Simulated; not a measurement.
# Vibrational modes of TlCl

TlCl, orthorhombic, space group Cmcm (No. 63); a = 4.094 Å, b = 11.586 Å and c = 4.569 Å. The arrows show how the atoms move in three of the vibrations at the zone centre; half a period later all arrows turn round. Modes computed with LDA by linear response (a plane-wave cutoff of 420 eV and 10 × 10 × 8 k-points), at the computed lattice constants.

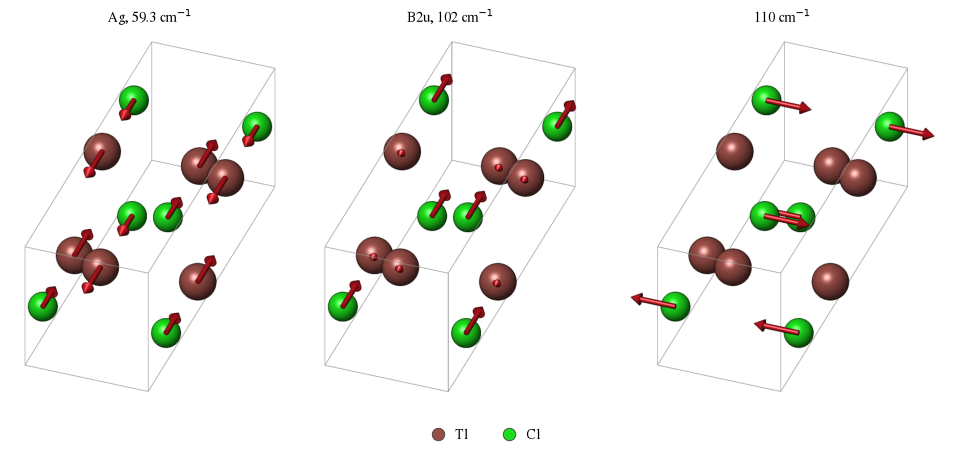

The Ag mode at 59.3 cm⁻¹: Tl has 91 % of the kinetic energy. The B2u mode at 102 cm⁻¹: Cl has 85 % of the kinetic energy. The mode at 110 cm⁻¹: Cl has 97 % of the kinetic energy.

This is not the usual form of TlCl, which has the space group Pm3̄m.

Measured cost: 65 s on 4 threads of Arm Neoverse V2, shared host (DFPT phonons, LDA, TlCl, 4 atoms, k-mesh 10×10×8, cutoff 420 eV).
